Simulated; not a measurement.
**GaAs (F-43m): phonons and vibrational spectra**

Aim: the vibrations of GaAs (F-43m), their spectra, and whether the structure is stable.

Program: an electronic-structure code. Level of theory: DFT LDA, scalar-relativistic, plane waves, PAW; PAW set soft_1. Results are calculated unless marked as measured.

The experiments to compare with:

“Investigation of Radiation Effect on Structural and Optical Properties of GaAs under High-Energy Electron Irradiation” (2022, pmc:9457441) reports for GaAs, zincblende, by high-resolution XRD, reciprocal space mapping (commercial semi-insulating (001) wafer, relaxed): lattice constant a (cubic a from (004) reciprocal space maps; peak position was aligned …) 5.653 Å [Peak position aligned to 66.049 deg for all samples, so the value is effectively fixed by …].

For GaAs, zincblende (semi-insulating GaAs(001) reference substrate, 300 K), “Evidence of valence band perturbations in GaAsN/GaAs(001): A combined variable-angle spectroscopic ellipsometry and modulated photoreflectance investigation” (2008, arxiv:0805.2212) gives, by modulated photoreflectance, low-field lineshape fit: band gap (direct gap E0 at Gamma from PR) 1.418 ± 0.005 eV.

**1. The starting structure**

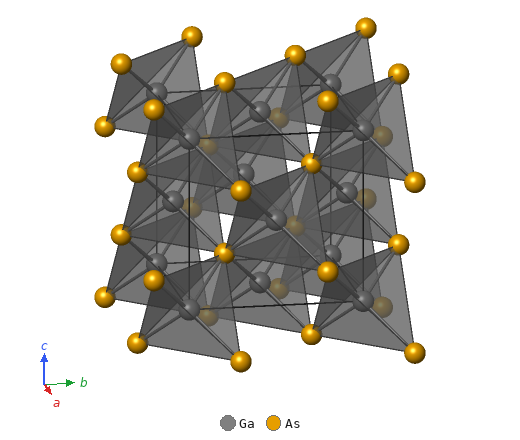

The cell as given, slightly off an axis (gallium grey, arsenic orange). This picture shows the conventional cell, with its axes. Some periodic images of atoms are drawn too.

Coordinates:

```cif
data_structure
_symmetry_space_group_name_H-M 'P 1'
_symmetry_Int_Tables_number 1
_cell_length_a 3.9978
_cell_length_b 3.9978
_cell_length_c 3.9978
_cell_angle_alpha 60.000
_cell_angle_beta 60.000
_cell_angle_gamma 60.000
_cell_volume 45.18
loop_
_atom_site_label
_atom_site_type_symbol
_atom_site_fract_x
_atom_site_fract_y
_atom_site_fract_z
_atom_site_occupancy
Ga1 Ga 0.00000 0.00000 0.00000 1
As2 As 0.25000 0.25000 0.25000 1
```

**2. Bringing the structure to rest**

Harmonic phonons are second derivatives at a point where the forces vanish, and they are wanted at zero stress, so atoms and cell are relaxed first.

Contents of input.yaml:

```yaml
crystal:
  lattice:
    - [0.0, 2.82685, 2.82685]
    - [2.82685, 0.0, 2.82685]
    - [2.82685, 2.82685, 0.0]
  atoms:
    - { symbol: Ga, position: [0.0, 0.0, 0.0] }
    - { symbol: As, position: [0.25, 0.25, 0.25] }
kpoints:
  mp_grid: { grid: [10, 10, 10] }
hamiltonian:
  xc: lda
  pseudopotentials: { kind: paw, paw: { folder: soft_1 }, xc_functional: pbe }
scf:
  occupations: { method: gaussian, width: 0.01 }
output:
  forces: true
  stress: true
  eigenvalues: true
relax:
  adjacent_minimum: "off"
  f_tol: 0.005
  max_steps: 80
  cell: { stress_tol: 0.05 }
```

On the command line:

```console
dft run input.yaml --threads 8 --pin off --max-ram 16384MiB --backend cpu --events-out ev --progress --plain --runs-dir out
```

Numbers of over 12 decimals in the logs are rounded to 6 here.

The log of the run:

```text
Engine: dft, x86_64-unknown-linux-gnu
Pseudopotentials: kind: paw
Pseudopotential: Ga, paw, valence charge 13, recommended cutoff 420 eV (normal), soft_1/Ga.paw
Pseudopotential: As, paw, valence charge 15, recommended cutoff 420 eV (normal), soft_1/As.paw
Functional definition: SPW92
  exchange = slater_x
  correlation = pw_c
Crystal: 2 atoms, lattice volume = 45.179 Å³
Basis set: ecut = 420 eV, 893 PW (Γ)
Bands: 18, of which v1, the nominal top of the filled ones, is band 14 counted from 1 (13 counted from 0)
Symmetry: 24 space group operations
Space group: F-43m (ITA 216), of the structure as read, at distance tolerance 3.6e-5 Å
k-points: 47 of 1000 (time reversal used)
Non-local potential: Ga, projectors of the file, l = 0: 2, l = 1: 2, l = 2: 3, l = 3: 1
Non-local potential: As, projectors of the file, l = 0: 2, l = 1: 2, l = 2: 3, l = 3: 1
PAW form: soft (Blöchl's): semilocal exchange-correlation on the pseudo side does not see the compensation charge
PAW frozen core: Ga, regenerated for the run's functional, and the local potential with it (the file was generated under x = pbe(κ = 0.804, μ = 0.219515), c = pbe(β = 0.066725))
PAW frozen core: As, regenerated for the run's functional, and the local potential with it (the file was generated under x = pbe(κ = 0.804, μ = 0.219515), c = pbe(β = 0.066725))
PAW one-centre angular grid: Ga, 590 points (default); XC on 64 Gauss nodes
PAW one-centre angular grid: As, 590 points (default); XC on 64 Gauss nodes
Initial density: superposition of atomic densities (chi_scale 0.1, normalization cell, long waves kept (reshape's long-wave potential 0.00 eV rms))
Initial wavefunctions: pseudopotential atomic-orbital guess
Functional: x = slater, c = lda
SCF iter   1: F=—  HF=-8481.448992 eV  |F-HF|=—  |Δ(HF+E_count)|=         —  Δρ=4.16e-2  dr2=4.85e-1  ethr=3.10e-3  ⟨swp⟩=5.9  Hψ=4100  notcnv=0
preconditioner: auto → none  [insulator: Δε(μ)=0.359 eV  Ē_g=15.753 eV  σ=0.010 eV  W_gap=1.00  n_scr=14 (ndim 8)  ℏωp=23.4 eV  f_vac=0.001  D(μ)=0.00/eV (n_scr^D=0)  ε∞_Penn≈3.2]
SCF iter   2: F=—  HF=-8481.323324 eV  |F-HF|=—  |Δ(HF+E_count)|=   1.26e-1  Δρ=1.71e-2  dr2=7.69e-2  ethr=1.73e-3  ⟨swp⟩=2.0  Hψ=1410  notcnv=0
SCF iter   3: F=—  HF=-8481.304747 eV  |F-HF|=—  |Δ(HF+E_count)|=   1.86e-2  Δρ=5.65e-3  dr2=7.42e-3  ethr=2.75e-4  ⟨swp⟩=2.2  Hψ=1473  notcnv=0
SCF iter   4: F=—  HF=-8481.298751 eV  |F-HF|=—  |Δ(HF+E_count)|=   6.00e-3  Δρ=1.03e-3  dr2=1.71e-4  ethr=2.65e-5  ⟨swp⟩=2.9  Hψ=1547  notcnv=0
SCF iter   5: F=—  HF=-8481.298761 eV  |F-HF|=—  |Δ(HF+E_count)|=   9.91e-6  Δρ=2.03e-4  dr2=1.99e-5  ethr=6.10e-7  ⟨swp⟩=2.0  Hψ=1686  notcnv=0
SCF iter   6: F=—  HF=-8481.298754 eV  |F-HF|=—  |Δ(HF+E_count)|=   6.92e-6  Δρ=6.19e-5  dr2=1.02e-6  ethr=7.10e-8  ⟨swp⟩=2.0  Hψ=1627  notcnv=0
SCF iter   7: F=—  HF=-8481.298754 eV  |F-HF|=—  |Δ(HF+E_count)|=   2.80e-7  Δρ=1.50e-5  dr2=3.99e-8  ethr=3.57e-10  ⟨swp⟩=6.0  Hψ=4368  notcnv=0
SCF iter   8: F=-8481.298753 eV  HF=-8481.298753 eV  |F-HF|=5.64e-9  |Δ(HF+E_count)|=   1.81e-8  Δρ=3.50e-6  dr2=2.50e-9  ethr=1.42e-10  ⟨swp⟩=4.3  Hψ=3101  notcnv=0
SCF 1 converged in 8 iterations: F = -8481.298753 eV  dr2 = 2.50e-9
  greatest PAW one-centre occupation: 0.999 electrons in one spin orbital (limit 2), on the As atom at site 1 (counted from 0), in its partial waves of l = 2
relax step   1: F+E_penalty+E_count = -8481.29875348 eV  Δ(F+E_penalty+E_count) = +0.000e0 eV  max|allowed force component| = 3.993e-18 eV/Å  Δτ_max = 0.0000 Å  P = -1.889 GPa  Ω = 45.179 Å³  (8 SCF iters, dr2 threshold 1.00e-7 eV, accepted)
Crystal: 2 atoms, lattice volume = 44.185 Å³
Basis set: ecut = 420 eV, 869 PW (Γ)
Initial density: handed on by an earlier stage of this run
Initial wavefunctions: those handed on with the density
iter 1 solved again at ethr=2.00e-6 eV; its pass at ethr=3.10e-3 eV (dr2=5.60e-4 eV) is discarded
SCF iter   1: F=—  HF=-8481.306124 eV  |F-HF|=—  |Δ(HF+E_count)|=         —  Δρ=1.04e-3  dr2=5.53e-4  ethr=2.00e-6  ⟨swp⟩=2.0  Hψ=5654  notcnv=0
preconditioner: auto → none  [insulator: Δε(μ)=0.457 eV  Ē_g=15.582 eV  σ=0.010 eV  W_gap=1.00  n_scr=14 (ndim 8)  ℏωp=23.7 eV  f_vac=0.064  D(μ)=0.00/eV (n_scr^D=0)  ε∞_Penn≈3.3]
SCF iter   2: F=—  HF=-8481.305978 eV  |F-HF|=—  |Δ(HF+E_count)|=   1.45e-4  Δρ=4.17e-4  dr2=7.30e-5  ethr=1.97e-6  ⟨swp⟩=2.1  Hψ=982  notcnv=0
SCF iter   3: F=—  HF=-8481.305966 eV  |F-HF|=—  |Δ(HF+E_count)|=   1.25e-5  Δρ=1.24e-4  dr2=3.48e-6  ethr=2.61e-7  ⟨swp⟩=2.0  Hψ=1453  notcnv=0
SCF iter   4: F=—  HF=-8481.305964 eV  |F-HF|=—  |Δ(HF+E_count)|=   2.25e-6  Δρ=3.00e-5  dr2=2.31e-7  ethr=1.24e-8  ⟨swp⟩=2.0  Hψ=1504  notcnv=0
SCF iter   5: F=-8481.305964 eV  HF=-8481.305964 eV  |F-HF|=5.41e-8  |Δ(HF+E_count)|=   4.95e-8  Δρ=1.11e-5  dr2=4.63e-8  ethr=7.14e-10  ⟨swp⟩=5.0  Hψ=3892  notcnv=0
SCF 2 converged in 5 iterations: F = -8481.305964 eV  dr2 = 4.63e-8
relax step   2: F+E_penalty+E_count = -8481.30596365 eV  Δ(F+E_penalty+E_count) = -7.210e-3 eV  max|allowed force component| = 1.456e-17 eV/Å  Δτ_max = 0.0000 Å  P = -0.352 GPa  Ω = 44.185 Å³  energy of the carried Pulay correction = +1.583e-4 eV  (5 SCF iters, dr2 threshold 2.00e-7 eV, accepted)
Crystal: 2 atoms, lattice volume = 43.964 Å³
iter 1 solved again at ethr=1.04e-7 eV; its pass at ethr=3.10e-3 eV (dr2=2.91e-5 eV) is discarded
SCF iter   1: F=—  HF=-8481.306240 eV  |F-HF|=—  |Δ(HF+E_count)|=         —  Δρ=2.38e-4  dr2=2.89e-5  ethr=1.04e-7  ⟨swp⟩=2.1  Hψ=4944  notcnv=0
preconditioner: auto → none  [insulator: Δε(μ)=0.493 eV  Ē_g=15.598 eV  σ=0.010 eV  W_gap=1.00  n_scr=14 (ndim 8)  ℏωp=23.8 eV  f_vac=0.064  D(μ)=0.00/eV (n_scr^D=0)  ε∞_Penn≈3.3]
SCF iter   2: F=—  HF=-8481.306232 eV  |F-HF|=—  |Δ(HF+E_count)|=   7.17e-6  Δρ=9.64e-5  dr2=3.85e-6  ethr=1.03e-7  ⟨swp⟩=2.7  Hψ=1257  notcnv=0
SCF iter   3: F=—  HF=-8481.306232 eV  |F-HF|=—  |Δ(HF+E_count)|=   5.60e-7  Δρ=3.29e-5  dr2=2.43e-7  ethr=1.38e-8  ⟨swp⟩=3.0  Hψ=1768  notcnv=0
SCF iter   4: F=-8481.306232 eV  HF=-8481.306232 eV  |F-HF|=5.59e-9  |Δ(HF+E_count)|=   1.67e-7  Δρ=7.27e-6  dr2=1.45e-8  ethr=7.14e-10  ⟨swp⟩=5.3  Hψ=3933  notcnv=0
SCF 3 converged in 4 iterations: F = -8481.306232 eV  dr2 = 1.45e-8
relax step   3: F+E_penalty+E_count = -8481.30623174 eV  Δ(F+E_penalty+E_count) = -2.681e-4 eV  max|allowed force component| = 5.204e-18 eV/Å  Δτ_max = 0.0000 Å  P = +0.018 GPa  Ω = 43.964 Å³  energy of the carried Pulay correction = +1.941e-4 eV  (4 SCF iters, dr2 threshold 2.00e-7 eV, accepted)
Initial wavefunctions: pseudopotential atomic-orbital guess (no wavefunctions were taken with the density)
iter 1 solved again at ethr=3.16e-7 eV; its pass at ethr=3.10e-3 eV (dr2=8.84e-5 eV) is discarded
SCF iter   1: F=—  HF=-8481.306044 eV  |F-HF|=—  |Δ(HF+E_count)|=         —  Δρ=2.65e-5  dr2=1.26e-7  ethr=3.16e-7  ⟨swp⟩=3.0  Hψ=6279  notcnv=0
preconditioner: auto → none  [insulator: Δε(μ)=0.493 eV  Ē_g=15.595 eV  σ=0.010 eV  W_gap=1.00  n_scr=14 (ndim 8)  ℏωp=23.8 eV  f_vac=0.067  D(μ)=0.00/eV (n_scr^D=0)  ε∞_Penn≈3.3]
SCF iter   2: F=—  HF=-8481.306043 eV  |F-HF|=—  |Δ(HF+E_count)|=   7.35e-7  Δρ=1.81e-5  dr2=6.12e-8  ethr=4.50e-10  ⟨swp⟩=2.1  Hψ=1399  notcnv=0
SCF iter   3: F=—  HF=-8481.306043 eV  |F-HF|=—  |Δ(HF+E_count)|=  1.89e-10  Δρ=2.18e-6  dr2=1.62e-9  ethr=2.19e-10  ⟨swp⟩=2.2  Hψ=1346  notcnv=0
SCF iter   4: F=—  HF=-8481.306043 eV  |F-HF|=—  |Δ(HF+E_count)|=   4.83e-9  Δρ=1.06e-6  dr2=2.57e-10  ethr=5.78e-12  ⟨swp⟩=2.1  Hψ=1515  notcnv=0
SCF iter   5: F=-8481.306043 eV  HF=-8481.306043 eV  |F-HF|=3.64e-12  |Δ(HF+E_count)|=  9.09e-11  Δρ=2.28e-7  dr2=1.68e-11  ethr=1.00e-12  ⟨swp⟩=4.1  Hψ=4509  notcnv=0
SCF 4 converged in 5 iterations: F = -8481.306043 eV  dr2 = 1.68e-11
relax step   4: F+E_penalty+E_count = -8481.30604277 eV  Δ(F+E_penalty+E_count) = +1.890e-4 eV  max|allowed force component| = 5.385e-18 eV/Å  Δτ_max = 0.0000 Å  P = +0.017 GPa  Ω = 43.964 Å³  stress off target by 1.69e-2 GPa  SCF on the basis re-selected at this cell (its energy is not comparable with the rows above)  (5 SCF iters)
basis re-selected at this cell: Δ(F+E_penalty+E_count) = +1.890e-4 eV, ΔP = -0.001 GPa vs the last step (what re-selecting the basis moved, of the pressure what is left beyond the Pulay correction that the steps carried, after the strain that the cell walked since its last selection, with what the two solves' SCF thresholds leave and, on support functions, any second-order correction that the steps lacked; it is no m [...]
SCF converged after 5 iterations
Free energy (F): -8481.306043 eV
Harris-Foulkes:  -8481.306043 eV  (|F-HF|=3.64e-12)
Internal energy: -8481.306043 eV  (E = F + TS)
E sigma→0 (E₀):  -8481.306043 eV
Fermi energy:    8.224845 eV
--- Per-component energies (eV) ---
  E_band       = -322.400920
  E_kinetic    = 211.351941
  E_local      = -3627.482792  (includes V_loc(G=0)·N_el)
  E_nonlocal   = -481.079664
  E_hartree    = 2116.904977
  E_xc         = -133.898620
  E_vxc        = -131.202135  (∫ρ·V_xc dr)
  E_paw        = -3847.535239  (= ΣΔE_a)
  E_vpaw       = -527.797909  (= ΣTr[D̂ρ^β])
  E_aug_tail   = -0.000221  (compensation charges beyond the density's cutoff)
  E_ewald      = -2723.370136
  E_core_change = 3.803710  (= ΣΔE_core)
  E_smearing   = -0.000000  (= −TS)
  E_closure    = -0.000000  (closes the sum)
  Σ components = -8481.306043   (vs F -8481.306043, Δ=0.00e0)
--- Forces (eV/Å), atoms counted from 1 ---
  atom   1  Ga     0.00000000     0.00000000     0.00000000
  atom   2  As    -0.00000000    -0.00000000     0.00000000
  max |Σ_I F_I| component: 1.00e-17 eV/Å
--- Stress (GPa, compression-positive) ---
        0.016947      -0.000000      -0.000000
       -0.000000       0.016947       0.000000
       -0.000000       0.000000       0.016947
  P = ⅓ Tr σ = 0.0169 GPa (0.169 kbar)
--- Band table (eV; the first three rows and the last of 47) ---
  k-point 0: bands = [... 10 lower, -5.0017, 7.9782, 7.9782, 7.9782, 8.4712, 11.6747, 11.6747, 11.6747]
  k-point 1: bands = [... 10 lower, -4.8796, 6.4206, 7.8113, 7.8113, 9.4448, 11.9191, 11.9191, 11.9292]
  k-point 2: bands = [... 10 lower, -4.5292, 4.5893, 7.4540, 7.4540, 9.5167, 12.3917, 12.3917, 13.1269]
  k-point 46: bands = [... 10 lower, -2.3329, 1.1567, 4.3691, 4.5404, 11.8176, 12.0108, 14.2791, 14.6563]
--- Relaxed structure (3 steps of the walk, 3 accepted, 1 SCFs on fresh bases) ---
  F+E_penalty+E_count = -8481.30604277 eV   max|allowed force component| = 5.385e-18 eV/Å   (the final SCF, on the basis selected at the relaxed cell)
  cell:  # Å, volume = 43.9638 Å³
    - [0, 2.801271, 2.801271]
    - [2.801271, 0, 2.801271]
    - [2.801271, 2.801271, 0]
  atoms:
    - { symbol: Ga, position: [0, 0, 0] }
    - { symbol: As, position: [0.25, 0.25, 0.25] }
```

Run time: 4.8 s. Hardware: 8 threads of Intel Xeon at 2.70GHz, shared host; peak memory 0.46 GiB.

The steps of the relaxation:

```csv
step,energy less that of the first step (eV),largest force component (eV/Å),pressure (GPa),volume (Å³)
1,0.0000,0.0000,-1.89,45.18
2,-0.0072,0.0000,-0.35,44.19
3,-0.0075,0.0000,0.02,43.96
4*,-0.0073,0.0000,0.02,43.96
```

Relaxation steps marked * repeat the geometry before them on a plane-wave basis chosen anew for their cell, so energy and pressure can jump there.

Forces are held to the 24 operations that the run works with; a distortion that breaks them can't arise in this run.

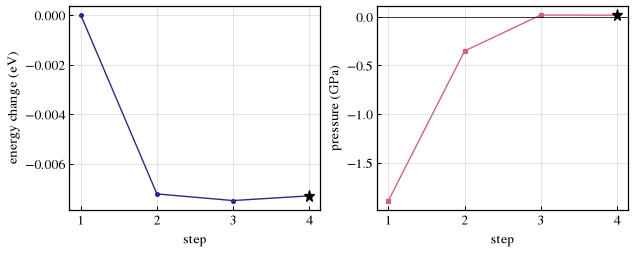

Energy and pressure along the relaxation. Stars mark steps on a basis chosen anew.

```csv
"conventional cell, symmetrised",before,after,change
a (Å),5.654,5.603,-0.9 %
b (Å),5.654,5.603,-0.9 %
c (Å),5.654,5.603,-0.9 %
volume (Å³/atom),22.59,21.98,-2.7 %
```

The relaxed structure:

```xyz
2
Lattice="0.0000 2.8013 2.8013 2.8013 0.0000 2.8013 2.8013 2.8013 0.0000" Properties=species:S:1:pos:R:3 pbc="T T T"
Ga    0.0000    0.0000    0.0000
As    1.4006    1.4006    1.4006
```

This step gave:

```
pressure           : 0.01695 GPa
gap on the k-mesh  : 0.4930 eV
volume per atom    : 21.98 Å³
direct gap on mesh : 0.4930 eV
```

In this step the volume went from 22.59 to 21.98 Å³/atom.

**3. Relaxing to small forces for the phonons, k-mesh 12×12×12**

Phonons need a cell at rest on their own settings, so the relaxation is repeated with tight tolerances on forces and stress on the k mesh and occupations of the first response run.

Contents of input.yaml:

```yaml
crystal:
  lattice:
    - [0.0, 2.8012713153, 2.8012713153]
    - [2.8012713153, 0.0, 2.8012713153]
    - [2.8012713153, 2.8012713153, 0.0]
  atoms:
    - { symbol: Ga, position: [0.0, 0.0, 0.0] }
    - { symbol: As, position: [0.25, 0.25, 0.25] }
kpoints:
  mp_grid: { grid: [12, 12, 12] }
hamiltonian:
  xc: lda
  pseudopotentials: { kind: paw, paw: { folder: soft_1 }, xc_functional: pbe }
scf:
  occupations: { method: fixed }
output:
  forces: true
  stress: true
  eigenvalues: true
  write_density: true
  write_potential: true
  elf: true
  volumetric_format: npy
relax:
  adjacent_minimum: "off"
  f_tol: 0.001
  max_steps: 60
  cell: { stress_tol: 0.01 }
```

The log of the run:

```text
[...]
Crystal: 2 atoms, lattice volume = 43.964 Å³
Basis set: ecut = 420 eV, 869 PW (Γ)
Bands: 18, of which v1, the nominal top of the filled ones, is band 14 counted from 1 (13 counted from 0)
Symmetry: 24 space group operations
[...]
k-points: 72 of 1728 (time reversal used)
[...]
k-point 71: bands = [... 10 lower, -2.3305, 1.1752, 4.2910, 4.4817, 12.6281, 12.6375, 13.3647, 13.9454]
--- Relaxed structure (2 steps of the walk, 2 accepted, 1 SCFs on fresh bases) ---
[...]
cell:  # Å, volume = 43.9764 Å³
    - [0, 2.801538, 2.801538]
    - [2.801538, 0, 2.801538]
    - [2.801538, 2.801538, 0]
  atoms:
    - { symbol: Ga, position: [0, 0, 0] }
    - { symbol: As, position: [0.25, 0.25, 0.25] }
[key lines of the parts left out:]
SCF converged after 5 iterations
Free energy (F): -8481.307064 eV
Fermi energy:    7.973791 eV
P = ⅓ Tr σ = 0.0054 GPa (0.054 kbar)
```

The job ended after 4.3 s (8 threads; peak memory 0.49 GiB; 27 s of CPU time).

Little changed from the start: no atom moved by 0.005 Å and no cell edge by 0.1 %.

This step gave:

| Quantity | Value |
| --- | --- |
| pressure | 0.005362 GPa |
| gap on the k-mesh | 0.4911 eV |
| volume per atom | 21.99 Å³ |
| direct gap on mesh | 0.4911 eV |

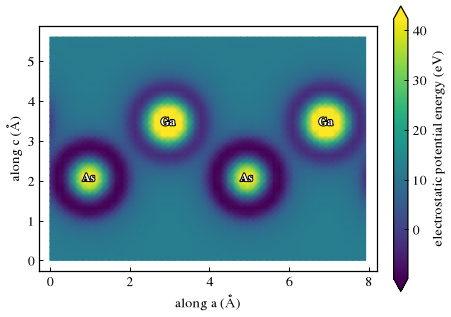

Electrostatic potential energy in the ac plane of a cell with a along [110], b along [-110] and c along [001] of the cube at fractional y = 0.000, with atoms of Ga and As within 0.2 Å of it. With pseudopotentials it is smooth inside the atoms' cores, unlike the true potential. The map starts off the cell's origin, so that atoms lie inside it.

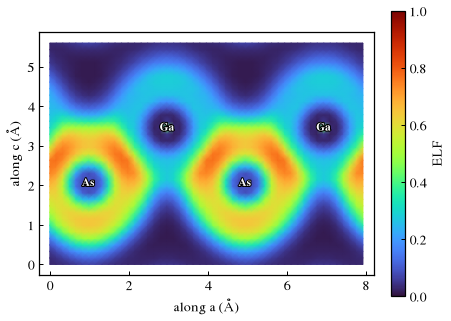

ELF in the ac plane of a cell with a along [110], b along [-110] and c along [001] of the cube at fractional y = 0.000, with atoms of Ga and As within 0.2 Å of it. It is the smooth field of the valence electrons, not physical close to the nuclei. The map starts off the cell's origin, so that atoms lie inside it.

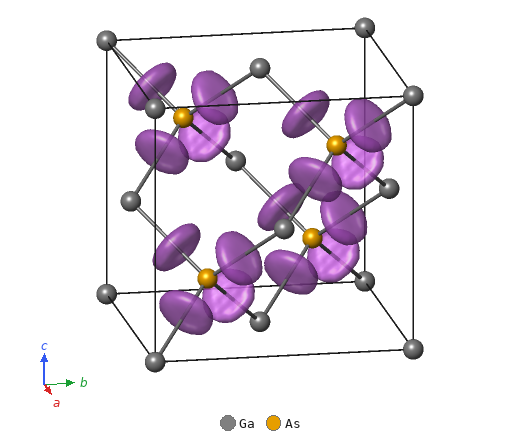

Surface of ELF = 0.69. Bonds to atoms that aren't drawn are left out.

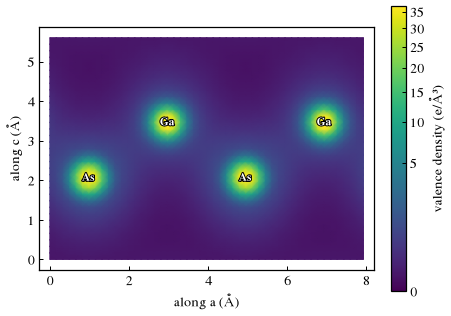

Valence density in the ac plane of a cell with a along [110], b along [-110] and c along [001] of the cube at fractional y = 0.000, with atoms of Ga and As within 0.2 Å of it. It is the smooth field of the valence electrons, not physical close to the nuclei. The map starts off the cell's origin, so that atoms lie inside it. The colour scale is stretched toward low values.

The forces vanish by symmetry and the pressure is 0.005 GPa, within the tolerances set. The cell now holds 21.99 Å³/atom.

**4. A first phonon run**

The phonons are first tried on the mesh that the gap suggested.

input.yaml, the sections that differ from step 3:

```yaml
crystal:
  lattice:
    - [0.0, 2.8015383337, 2.8015383337]
    - [2.8015383337, 0.0, 2.8015383337]
    - [2.8015383337, 2.8015383337, 0.0]
  atoms:
    - { symbol: Ga, position: [0.0, 0.0, 0.0] }
    - { symbol: As, position: [0.25, 0.25, 0.25] }
output:
  eigenvalues: true
phonons:
  method: dfpt
  dielectric: true
  rigid_motions: translations
# kpoints, hamiltonian, scf: as in step 3
# relax: removed
```

The log of the run:

```text
[...]
Crystal: 2 atoms, lattice volume = 43.976 Å³
Basis set: ecut = 420 eV, 869 PW (Γ), exchange–correlation on 54×54×54 points (8 copies of the dense FFT grid, shifted against one another)
Bands: 18, of which v1, the nominal top of the filled ones, is band 14 counted from 1 (13 counted from 0)
Symmetry: 24 space group operations
k-points: 280 of 1728 (irreducible under 4 space group operations, time reversal used)
[...]
optical modes at Γ + LO–TO along q̂ = [1.0000, 0.0000, 0.0000]:
      ω (cm⁻¹)  modes    IR ((D/Å)²/amu)
[...]
optical modes at Γ + LO–TO along q̂ = [0.0000, 1.0000, 0.0000]:
      ω (cm⁻¹)  modes    IR ((D/Å)²/amu)
        268.80      2             5.4229
        285.78      1             2.7114
  optical modes at Γ + LO–TO along q̂ = [0.0000, 0.0000, 1.0000]:
      ω (cm⁻¹)  modes    IR ((D/Å)²/amu)
        268.80      2             5.4229
        285.78      1             2.7114
[key lines of the parts left out:]
SCF converged after 9 iterations
Free energy (F): -8481.307065 eV
Fermi energy:    7.973790 eV
```

Run time: 37 s. Hardware: 8 threads; peak memory 1.3 GiB.

This step gave:

```yaml
sum_rule_residual_before_enforcement: 2.52e-4 eV/Å²
miss_of_the_charge_sum_rule: 6.19e-5 e
estimated_error_of_the_dielectric_tensor: 0.03966
estimated_error_of_the_born_charges: 0.01563 e
point_group: -43m
highest_optical_mode_at_the_zone_centre_no_lo_to_term: 268.8 cm⁻¹
lowest_optical_zone_centre_mode: 268.8 cm⁻¹
mean_high_frequency_dielectric_constant: 13.97
largest_born_charge_third_of_the_trace: 2.060 e
mean_static_dielectric_constant: 15.79
top_of_the_zone_centre_spectrum_with_the_field: 285.8 cm⁻¹
```

The highest optical mode at Γ without the field comes at 268.8 cm⁻¹, but the log warns of the mesh: “the force constants stand on the 12×12×12 k-mesh, whose period is 9.25 times the interband length at k = (0.0000, 0.0000, 0.0000), direct gap 0.491 eV, under 14: take them and everything formed from them as unconverged”.

(Continued in part 2 of 3.)

[Logs are printed without paths, hosts, clocks, repeated set-up lines and the standing remarks that a program may print on its own settings, such as how far it seeks lower states.]

[Hosts, paths, dates, database ids (printed as entryN), source tags and the programs' standing remarks are cut or masked in the printed files.]
